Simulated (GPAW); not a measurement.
**CePRuO: parallel, opposed and spinless runs**

Wanted: the moments of CePRuO and the energy of each order that was tried.

Main program and level: GPAW 26.7.0; PBE with U = 6 eV on Ce f; plane waves with GPAW's PAW setups, scalar-relativistic.

## (1) Set-up

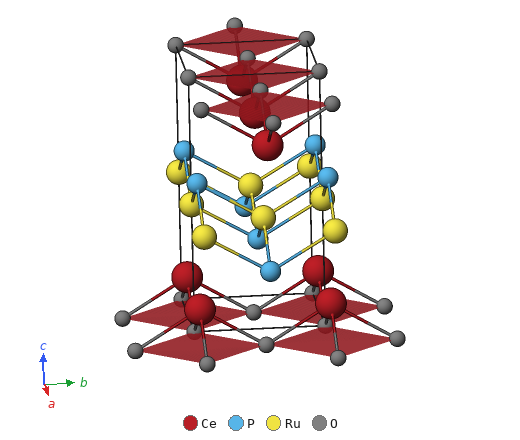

The cell as given, slightly off an axis (cerium red, phosphorus blue, ruthenium yellow, oxygen grey). 2×1×1 cells are drawn. Some periodic images of atoms are drawn too.

The cell comes from a database of computed structures and need not be the stable phase.

## (2) Start 1: ferro ++

Parallel moments need no larger cell; this start tests for a ferromagnetic state only. A Hubbard U of customary size acts on the open shell; it was not fitted to this crystal.

order1.py reads:

```python
import json
import numpy as np
from ase import Atoms
from ase.parallel import paropen, parprint
from gpaw import GPAW

atoms = Atoms(['Ce', 'Ce', 'P', 'P', 'Ru', 'Ru', 'O', 'O'],
    cell=[[4.020868, 0.0, 0.0],
         [0.0, 4.020868, 0.0],
         [0.0, 0.0, 8.019212]],
    scaled_positions=[[0.0, 0.5, 0.849063],
         [0.5, 0.0, 0.150937],
         [0.5, 0.0, 0.64705],
         [0.0, 0.5, 0.35295],
         [0.0, 0.0, 0.5],
         [0.5, 0.5, 0.5],
         [0.5, 0.5, 0.0],
         [0.0, 0.0, 0.0]],
    pbc=True,
    magmoms=[1.0, 1.0, 0.0, 0.0, 0.0, 0.0, 0.0, 0.0])
atoms.calc = GPAW(mode={'name': 'pw', 'ecut': 700},
    xc='PBE',
    kpts={'size': (8, 8, 4), 'gamma': True},
    occupations={'name': 'fermi-dirac', 'width': 0.05},
    convergence={'density': 1e-05, 'energy': 1e-05},
    maxiter=200,
    setups={'Ce': ':f,6.0'},
    txt='order1.txt')
e = atoms.get_potential_energy(force_consistent=True)
res = {'free_energy': e, 'energy_sigma0': atoms.get_potential_energy(), 'fermi_energy': atoms.calc.get_fermi_level()}
res['moments'] = atoms.get_magnetic_moments().tolist()
res['total'] = atoms.get_magnetic_moment()
parprint('site moments (muB):', np.round(res['moments'], 3))
parprint(f"total moment: {res['total']:.3f} muB")
parprint(f'free energy: {e:.6f} eV')
atoms.calc.write('order1.gpw')
with paropen('results.json', 'w') as f:
    json.dump(res, f)
```

Run with:

```sh
OMP_NUM_THREADS=1 mpirun -n 4 gpaw python order1.py > order1.log
```

Log:

```text
site moments (muB): [ 0.929  0.929 -0.001 -0.001  0.01   0.01  -0.013 -0.013]
total moment: 1.997 muB
free energy: -65.274319 eV

--- order1.txt ---
Input parameters:
  mode=PW(ecut=700),
  convergence={'density': 1e-05, 'energy': 1e-05},
  kpts=MonkhorstPack(size=(8, 8, 4), gamma=True),
  maxiter=200,
  occupations=Occupations(name='fermi-dirac', width=0.05),
  setups={'Ce': ':f,6.0'},
  xc=XC(name='PBE')

Diagonalizing LCAO Hamiltonian
Converting LCAO to pw mode
   .---------.
  /|         |
 * |         |
 |Ce         |
 | |         |
 | |         |
 | |  PRu    |
 Ru|         |
 | |         |
 | |         |
 | .--Ce-----.
 |/    O    /
 O---------*

Atoms  # Å, Bohr magnetons
|   | symbol |        x |        y |        z |    initial magnetic moments |
|---|--------|----------|----------|----------|-----------------------------|
| 0 |     Ce | 0.000000 | 2.010434 | 6.808816 | ( 0.0000,  0.0000,  1.0000) |
| 1 |     Ce | 2.010434 | 0.000000 | 1.210396 | ( 0.0000,  0.0000,  1.0000) |
| 2 |      P | 2.010434 | 0.000000 | 5.188831 | ( 0.0000,  0.0000,  0.0000) |
| 3 |      P | 0.000000 | 2.010434 | 2.830381 | ( 0.0000,  0.0000,  0.0000) |
| 4 |     Ru | 0.000000 | 0.000000 | 4.009606 | ( 0.0000,  0.0000,  0.0000) |
| 5 |     Ru | 2.010434 | 2.010434 | 4.009606 | ( 0.0000,  0.0000,  0.0000) |
| 6 |      O | 2.010434 | 2.010434 | 0.000000 | ( 0.0000,  0.0000,  0.0000) |
| 7 |      O | 0.000000 | 0.000000 | 0.000000 | ( 0.0000,  0.0000,  0.0000) |

Unit cell  # Å
| periodic |        x |        y |        z |  lengths |    angles |
|----------|----------|----------|----------|----------|-----------|
|      yes | 4.020868 | 0.000000 | 0.000000 | 4.020868 | 90.000000 |
|      yes | 0.000000 | 4.020868 | 0.000000 | 4.020868 | 90.000000 |
|      yes | 0.000000 | 0.000000 | 8.019212 | 8.019212 | 90.000000 |

Number of symmetries: 8

BZ-sampling:
  Number of BZ points: 256
  Number of IBZ points: 45

  Monkhorst-Pack size: [8, 8, 4]
  Monkhorst-Pack shift: [0.0625, 0.0625, 0.125]

K-points  # in reciprocal-cell coordinates
|     |                                coordinates |     weight |
|-----|--------------------------------------------|------------|
|   0 | (  0.00000000,   0.00000000,   0.00000000) | 0.00390625 |
|   1 | (  0.00000000,   0.00000000,   0.25000000) | 0.00781250 |
|   2 | (  0.00000000,   0.00000000,   0.50000000) | 0.00390625 |
|   3 | (  0.12500000,   0.00000000,   0.00000000) | 0.01562500 |
|   4 | (  0.12500000,   0.00000000,   0.25000000) | 0.03125000 |
|   5 | (  0.12500000,   0.00000000,   0.50000000) | 0.01562500 |
|   6 | (  0.12500000,   0.12500000,   0.00000000) | 0.01562500 |
|   7 | (  0.12500000,   0.12500000,   0.25000000) | 0.03125000 |
|   8 | (  0.12500000,   0.12500000,   0.50000000) | 0.01562500 |
|   9 | (  0.25000000,   0.00000000,   0.00000000) | 0.01562500 |
| ... |                                            |            |
|  44 | (  0.50000000,   0.50000000,   0.50000000) | 0.00390625 |

Plane wave coefficients: 5504
Cutoff: 700.0 eV

Spin-components: 2 (collinear spins)
Bands:           52
Projectors:      48
Spin-degeneracy: 1
Datatype:        complex128

Parallelization:
  kpt:    4
  domain: 1
  band:   1

Density:
  Valence electrons: 78.0
  Components: 2
  Grid points: [25 25 49]
  Charge: 0.0  # |e|

Potential:
  Grid points: [25 25 49]

species:
  Ce:
    name:    Cerium
    Z:       58.0
    valence: 12
    core:    46
    charge:  0.0  # [|e|]
    Hubbard: {U: 6.0,  # eV
              l: 3,
              scale: True}
    compensation charges:
      type: gauss
      rc: 0.35  # [Å]
      lmax: 2
    cutoffs:
      filter: 1.17  # [Å]
      core: 2.14  # [Å]
    projectors
    | kind |    occ | energy [eV] | rcut [Å] |
    |------|--------|-------------|----------|
    |   5s |  2.000 |     -40.589 |    1.164 |
    |   6s |  2.000 |      -3.745 |    1.164 |
    |   5p |  6.000 |     -23.225 |    1.164 |
    |   6p |  0.000 |      -1.348 |    1.164 |
    |   5d |  1.000 |      -3.058 |    1.164 |
    |   4f |  1.000 |      -5.376 |    1.164 |
    |    d |        |      24.153 |    1.164 |
    |    f |        |      21.835 |    1.164 |

    Using partial waves for Ce as LCAO basis

  P:
    name:    Phosphorus
    Z:       15.0
    valence: 5
    core:    10
    charge:  0.0  # [|e|]
    compensation charges:
      type: gauss
      rc: 0.30  # [Å]
      lmax: 2
    cutoffs:
      filter: 1.69  # [Å]
      core: 1.81  # [Å]
    projectors
    | kind |    occ | energy [eV] | rcut [Å] |
    |------|--------|-------------|----------|
    |   3s |  2.000 |     -13.968 |    0.953 |
    |   3p |  3.000 |      -5.506 |    0.953 |
    |    s |        |      13.244 |    0.953 |
    |    p |        |      21.705 |    0.953 |
    |    d |        |       0.000 |    0.953 |

    Using partial waves for P as LCAO basis

  Ru:
    name:    Ruthenium
    Z:       44.0
    valence: 16
    core:    28
    charge:  0.0  # [|e|]
    compensation charges:
      type: gauss
      rc: 0.39  # [Å]
      lmax: 2
    cutoffs:
      filter: 2.16  # [Å]
      core: 1.30  # [Å]
    projectors
    | kind |    occ | energy [eV] | rcut [Å] |
    |------|--------|-------------|----------|
    |   4s |  2.000 |     -76.316 |    1.281 |
    |   5s |  1.000 |      -4.236 |    1.281 |
    |   4p |  6.000 |     -46.423 |    1.286 |
    |   5p |  0.000 |      -0.913 |    1.286 |
    |   4d |  7.000 |      -5.203 |    1.254 |
    |    d |        |      22.008 |    1.254 |

    Using partial waves for Ru as LCAO basis

  O:
    name:    Oxygen
    Z:       8.0
    valence: 6
    core:    2
    charge:  0.0  # [|e|]
    compensation charges:
      type: gauss
      rc: 0.21  # [Å]
      lmax: 2
    cutoffs:
      filter: 1.17  # [Å]
      core: 0.83  # [Å]
    projectors
    | kind |    occ | energy [eV] | rcut [Å] |
    |------|--------|-------------|----------|
    |   2s |  2.000 |     -23.961 |    0.688 |
    |   2p |  4.000 |      -9.029 |    0.598 |
    |    s |        |       3.251 |    0.688 |
    |    p |        |      18.182 |    0.598 |
    |    d |        |       0.000 |    0.619 |

    Using partial waves for O as LCAO basis

Reference energy: -751386.427215  # eV

eigensolver:
  PPCG
  Converge bands: occupied
  niter=2

density mixing:
  MSR1-Mixer
  Pratt-step length: 0.05
  Maximum mixing coefficient: 0.75
  Old densities: 10
  SVD Regularization: 0.005
  Good broyden scale: 1.0
  Trust region scale: 1.0
  Backstep threshold: 4.0
  History deletion threshold: 6.0
  Fourier metric: weight=20.0, sigma=0.015

occupation numbers:
  Fermi-Dirac:
    width: 0.0500  # eV

poisson solver:
  ecut: 5600.0  # eV

xc functional:
  name: PBE with 2 nearest neighbor stencil

convergence criteria:
- Maximum integral of absolute [dens]ity change: 1e-05 electrons / valence electron
- Maximum [total energy] change in last 3 cyles: 1e-05 eV / valence electron
- Maximum integral of absolute [eigenst]ate change: 4e-08 eV^2 / valence electron
maximum number of iterations: 200

SCF iterations
|iter     |      energy | eigst |  dens |  magmom |
|---------|-------------|-------|-------|---------|
|iter:   1|  -77.532738 | +0.47 |       |  +1.9881|
|iter:   2|  -65.886185 | +0.66 | -0.45 |  +2.3751|
|iter:   3|  -67.237357 | +0.19 | -0.95 |  +2.2911|
|iter:   4|  -67.022589 | +0.21 | -0.95 |  +1.8115|
|iter:   5|  -63.166820 | -0.16 | -0.70 |  +1.8148|
|iter:   6|  -63.130750 | -1.18 | -1.35 |  +1.6826|
|iter:   7|  -63.225648 | -0.94 | -1.46 |  +1.4087|
|iter:   8|  -63.358251 | -1.68 | -1.73 |  +1.2912|
|iter:   9|  -63.850360 | -1.36 | -1.76 |  +1.1686|
|iter:  10|  -64.405019 | -1.41 | -1.67 |  +1.2578|
|iter:  11|  -64.824455 | -1.50 | -1.61 |  +1.3752|
|iter:  12|  -65.065725 | -0.50 | -1.66 |  +1.9395|
|iter:  13|  -65.226114 | -1.34 | -1.94 |  +1.8029|
|iter:  14|  -65.238013 | -1.66 | -2.10 |  +2.0099|
|iter:  15|  -65.258873 | -2.16 | -2.57 |  +1.9443|
|iter:  16|  -65.260570 | -2.69 | -2.77 |  +1.9962|
|iter:  17|  -65.261994 | -3.44 | -3.08 |  +1.9859|
|iter:  18|  -65.261870 | -4.00 | -3.29 |  +1.9822|
|iter:  19|  -65.261963c| -4.53 | -3.37 |  +1.9932|
|iter:  20|  -65.261972c| -5.18 | -3.88 |  +1.9959|
|iter:  21|  -65.261972c| -5.54 | -4.17 |  +1.9961|
|iter:  22|  -65.261972c| -6.09 | -4.46 |  +1.9965|
|iter:  23|  -65.261972c| -6.71 | -4.54 |  +1.9968|
|iter:  24|  -65.261972c| -7.01 | -4.89 |  +1.9971|
|iter:  25|  -65.261972c| -7.72c| -5.25c|  +1.9973|

Converged in 25 steps
Energy contributions relative to reference atoms: (reference = -751386.427215)

Energy contributions:
  Kinetic:          66.008285
  Coulomb:         -67.048006
  Zero:             -0.793680
  External:          0.000000
  Xc:              -63.416224
  Entropy:          -0.024694
  Spinorbit:         0.000000
  ----------------------------
  Free energy:     -65.274319
  Extrapolated:    -65.261972

dipole moment: (-61.667953, -61.667953, -45.008151)  # |e|*Ang

Total magnetic moment: (0.000000, 0.000000, 1.997265)

Local magnetic moments
|        x |        y |         z |
|----------|----------|-----------|
| 0.000000 | 0.000000 |  0.928896 |  # Ce   0
| 0.000000 | 0.000000 |  0.928896 |  # Ce   1
| 0.000000 | 0.000000 | -0.000801 |  # P    2
| 0.000000 | 0.000000 | -0.000801 |  # P    3
| 0.000000 | 0.000000 |  0.009867 |  # Ru   4
| 0.000000 | 0.000000 |  0.009858 |  # Ru   5
| 0.000000 | 0.000000 | -0.012904 |  # O    6
| 0.000000 | 0.000000 | -0.012908 |  # O    7

Fermi level: 10.646
Eigenvalues  # (at kpt = [0.000, 0.000, 0.000])
| band index |      eig [eV] | occ [0-1] |      eig [eV] | occ [0-1] |
|------------|---------------|-----------|---------------|-----------|
|          0 |       -61.656 |     1.000 |       -61.649 |     1.000 |
|        ... |               |           |               |           |
|         29 |         7.604 |     1.000 |         7.611 |     1.000 |
|         30 |         7.604 |     1.000 |         7.611 |     1.000 |
|         31 |         8.064 |     1.000 |         8.065 |     1.000 |
|         32 |         8.064 |     1.000 |         8.065 |     1.000 |
|         33 |         8.754 |     1.000 |         9.258 |     1.000 |
|         34 |         9.294 |     1.000 |        10.548 |     0.876 |
|         35 |         9.997 |     1.000 |        10.600 |     0.713 |
|         36 |        10.544 |     0.884 |        10.978 |     0.001 |
|         37 |        10.575 |     0.803 |        10.978 |     0.001 |
|         38 |        10.955 |     0.002 |        12.201 |     0.000 |
|         39 |        10.955 |     0.002 |        12.203 |     0.000 |
|         40 |        12.184 |     0.000 |        14.118 |     0.000 |
|         41 |        14.079 |     0.000 |        14.190 |     0.000 |
|         42 |        14.180 |     0.000 |        14.213 |     0.000 |
|         43 |        14.208 |     0.000 |        14.253 |     0.000 |
|         44 |        14.208 |     0.000 |        14.253 |     0.000 |
|        ... |               |           |               |           |
|         51 |        15.229 |     0.000 |        15.502 |     0.000 |

No gap
No difference between direct/indirect transitions
```

The job ended after 5.3 min (4 MPI ranks of Arm Neoverse V1, shared host; peak memory 1.6 GiB).

Spin moment in the augmentation sphere by atom:

```csv
atom,spin moment in the augmentation sphere (μB)
Ce1,0.929
Ce2,0.929
P3,-0.001
P4,-0.001
Ru5,0.010
Ru6,0.010
O7,-0.013
O8,-0.013
```

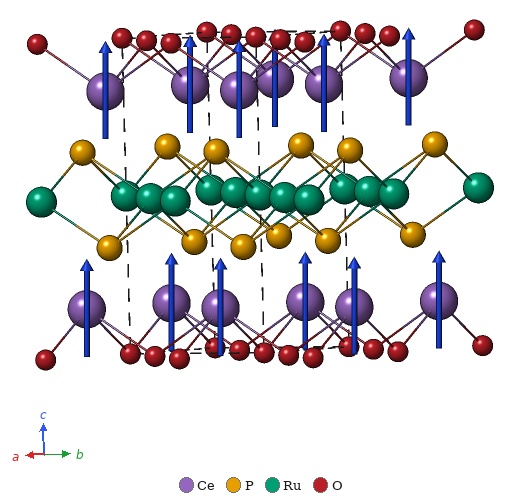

Spin moment in the augmentation sphere as arrows, the longest 0.929 μB. Up and down stand for the sign. Arrows give size and sign along the axis of quantisation, drawn up and down the page. 2×2×1 cells are drawn. Some periodic images of atoms are drawn too.

This step gave:

```yaml
magnetization: 1.997 μB
final_state: ferromagnetic
```

After 25 cycles the largest moment stands at 0.929 μB.

## (3) Run 2 (antiferro +-)

An opposed order shows whether the pairs that it reverses prefer unlike signs.

order2.py is the script of step 2 with these lines changed:

```diff
@@ -19,3 +19,3 @@
     pbc=True,
-    magmoms=[1.0, 1.0, 0.0, 0.0, 0.0, 0.0, 0.0, 0.0])
+    magmoms=[1.0, -1.0, 0.0, 0.0, 0.0, 0.0, 0.0, 0.0])
 atoms.calc = GPAW(mode={'name': 'pw', 'ecut': 700},
@@ -27,3 +27,3 @@
     setups={'Ce': ':f,6.0'},
-    txt='order1.txt')
+    txt='order2.txt')
 e = atoms.get_potential_energy(force_consistent=True)
@@ -35,3 +35,3 @@
 parprint(f'free energy: {e:.6f} eV')
-atoms.calc.write('order1.gpw')
+atoms.calc.write('order2.gpw')
 with paropen('results.json', 'w') as f:
```

Run with:

```sh
OMP_NUM_THREADS=1 mpirun -n 4 gpaw python order2.py > order2.log
```

Log:

```text
Input parameters:
  mode=PW(ecut=700),
  convergence={'density': 1e-05, 'energy': 1e-05},
  kpts=MonkhorstPack(size=(8, 8, 4), gamma=True),
  maxiter=200,
  occupations=Occupations(name='fermi-dirac', width=0.05),
  setups={'Ce': ':f,6.0'},
  xc=XC(name='PBE')

Diagonalizing LCAO Hamiltonian
Converting LCAO to pw mode
   .---------.
  /|         |
 * |         |
 |Ce         |
 | |         |
 | |         |
 | |  PRu    |
 Ru|         |
 | |         |
 | |         |
 | .--Ce-----.
 |/    O    /
 O---------*

Atoms  # Å, Bohr magnetons
|   | symbol |        x |        y |        z |    initial magnetic moments |
|---|--------|----------|----------|----------|-----------------------------|
| 0 |     Ce | 0.000000 | 2.010434 | 6.808816 | ( 0.0000,  0.0000,  1.0000) |
| 1 |     Ce | 2.010434 | 0.000000 | 1.210396 | ( 0.0000,  0.0000, -1.0000) |
| 2 |      P | 2.010434 | 0.000000 | 5.188831 | ( 0.0000,  0.0000,  0.0000) |
| 3 |      P | 0.000000 | 2.010434 | 2.830381 | ( 0.0000,  0.0000,  0.0000) |
| 4 |     Ru | 0.000000 | 0.000000 | 4.009606 | ( 0.0000,  0.0000,  0.0000) |
| 5 |     Ru | 2.010434 | 2.010434 | 4.009606 | ( 0.0000,  0.0000,  0.0000) |
| 6 |      O | 2.010434 | 2.010434 | 0.000000 | ( 0.0000,  0.0000,  0.0000) |
| 7 |      O | 0.000000 | 0.000000 | 0.000000 | ( 0.0000,  0.0000,  0.0000) |

Number of symmetries: 4

BZ-sampling:
  Number of BZ points: 256
  Number of IBZ points: 75

  Monkhorst-Pack size: [8, 8, 4]
  Monkhorst-Pack shift: [0.0625, 0.0625, 0.125]

Plane wave coefficients: 5504
Cutoff: 700.0 eV

Spin-components: 2 (collinear spins)
Bands:           51
Projectors:      48
Spin-degeneracy: 1
Datatype:        complex128

Parallelization:
  kpt:    4
  domain: 1
  band:   1

Density:
  Valence electrons: 78.0
  Components: 2
  Grid points: [25 25 49]
  Charge: 0.0  # |e|

Potential:
  Grid points: [25 25 49]

[... setups left out ...]
Reference energy: -751386.427215  # eV

convergence criteria:
- Maximum integral of absolute [dens]ity change: 1e-05 electrons / valence electron
- Maximum [total energy] change in last 3 cyles: 1e-05 eV / valence electron
- Maximum integral of absolute [eigenst]ate change: 4e-08 eV^2 / valence electron
maximum number of iterations: 200

SCF iterations
|iter     |      energy | eigst |  dens |  magmom |
|---------|-------------|-------|-------|---------|
|iter:   1|  -77.479860 | +0.48 |       |  +0.0000|
|iter:   2|  -61.875517 | +0.80 | -0.45 |  +0.0000|
|iter:   3|  -66.933662 | +0.44 | -0.96 |  +0.0000|
|iter:   4|  -63.492247 | +0.07 | -0.96 |  -0.0000|
|iter:   5|  -68.039589 | -0.11 | -1.12 |  -0.0000|
|iter:   6|  -63.275475 | +0.02 | -0.63 |  +0.0000|
[...]
[... 75 iterations left out ...]
[...]
|iter:  92|  -63.900335 | -2.90 | -2.04 |  -0.0722|
|iter:  93|  -63.644941 | -2.43 | -2.04 |  -0.0276|
|iter:  94|  -63.715300 | -2.84 | -2.06 |  +0.0007|
|iter:  95|  -63.678440 | -2.85 | -1.98 |  +0.0310|
```

Elapsed: 32 min, on 4 MPI ranks; peak memory 1.9 GiB.

The run was cut off at its time limit.

It was cut off while still iterating. More time helps where the residual falls; where it has stalled, the mixing must change.

## (4) Start 3: no spin polarisation

A run without seeds gives the energy of the state without moments.

nospin.py is the script of step 3 with these lines changed:

```diff
@@ -18,4 +18,3 @@
          [0.0, 0.0, 0.0]],
-    pbc=True,
-    magmoms=[1.0, -1.0, 0.0, 0.0, 0.0, 0.0, 0.0, 0.0])
+    pbc=True)
 atoms.calc = GPAW(mode={'name': 'pw', 'ecut': 700},
@@ -27,11 +26,7 @@
     setups={'Ce': ':f,6.0'},
-    txt='order2.txt')
+    txt='nospin.txt')
 e = atoms.get_potential_energy(force_consistent=True)
 res = {'free_energy': e, 'energy_sigma0': atoms.get_potential_energy(), 'fermi_energy': atoms.calc.get_fermi_level()}
-res['moments'] = atoms.get_magnetic_moments().tolist()
-res['total'] = atoms.get_magnetic_moment()
-parprint('site moments (muB):', np.round(res['moments'], 3))
-parprint(f"total moment: {res['total']:.3f} muB")
 parprint(f'free energy: {e:.6f} eV')
-atoms.calc.write('order2.gpw')
+atoms.calc.write('nospin.gpw')
 with paropen('results.json', 'w') as f:
```

Run with:

```sh
OMP_NUM_THREADS=1 mpirun -n 4 gpaw python nospin.py > nospin.log
```

Log:

```text
free energy: -63.381087 eV

--- nospin.txt ---
Input parameters:
  mode=PW(ecut=700),
  convergence={'density': 1e-05, 'energy': 1e-05},
  kpts=MonkhorstPack(size=(8, 8, 4), gamma=True),
  maxiter=200,
  occupations=Occupations(name='fermi-dirac', width=0.05),
  setups={'Ce': ':f,6.0'},
  xc=XC(name='PBE')

Diagonalizing LCAO Hamiltonian
Converting LCAO to pw mode
   .---------.
  /|         |
 * |         |
[...]
|        ... |               |           |
|         31 |         8.010 |     2.000 |
|         32 |         8.010 |     2.000 |
|         33 |         9.472 |     2.000 |
|         34 |        10.854 |     2.000 |
[...]
|         44 |        12.821 |     0.000 |
|         45 |        12.851 |     0.000 |
|         46 |        12.855 |     0.000 |
|        ... |               |           |
|         50 |        13.048 |     0.000 |

No gap
No difference between direct/indirect transitions

[key lines of the parts left out:]
Free energy:     -63.381087
Converged in 30 steps
dipole moment: (-62.263477, -62.263477, -45.015346)  # |e|*Ang
Fermi level: 11.336
```

Wall time 3.2 min (4 MPI ranks); peak memory 1.3 GiB.

Read from the output:

```yaml
final_state: non-magnetic (no spin polarisation)
```

It lies 947 meV a seeded atom over the first start.

## (5) Energies of the orders

These are free energies at a smearing of 0.05 eV, so its entropy term is in the differences. They are divided by the number of seeded atoms, so that cells of unlike size compare.

Orders:

```csv
start,final state,typed order kept,energy over the lowest (meV a seeded atom),largest site moment (μB),net moment (μB a primitive cell),mesh matched,CPU time (s)
ferro ++,ferromagnetic,yes,0,0.9289,1.997,yes,1278
no spin polarisation,non-magnetic,-,946.6,0,0,yes,756.3
```

## (6) Summary of results

| Quantity | Value |
| --- | --- |
| lower run | with moments |
| largest site moment | 0.929 μB |
| next state | non-magnetic, 947 meV a seeded atom higher |
| run without spin seeds, over the lowest | 947 meV a seeded atom |

**Reading.** No opposed order could be compared. The parallel start holds moments up to 0.929 μB. 1 start gave no converged result and is missing from the ranking; a lower order may hide there. Under a U a spinless open shell is left with part-filled orbitals, which the U penalises, so its energy is no clean measure of what the moments gain. No antiferromagnetic order was obtained, so the session says nothing on how the moments order. Open f shells have many stationary orbital fillings, so the state need not be the lowest, and spin-only moments miss the orbital part.

[Logs and program files are shortened in this print: banners, set-up blocks, solver, clock and traceback lines can be left out without a mark of their own.]

[Logs are printed without paths, hosts, clocks, repeated set-up lines and the standing remarks that a program may print on its own settings, such as how far it seeks lower states.]

[Hosts, paths, dates, database ids (printed as entryN), source tags and the programs' standing remarks are cut or masked in the printed files.]

[Where a cell is said to come from a database of computed structures, the database is the Materials Project.]
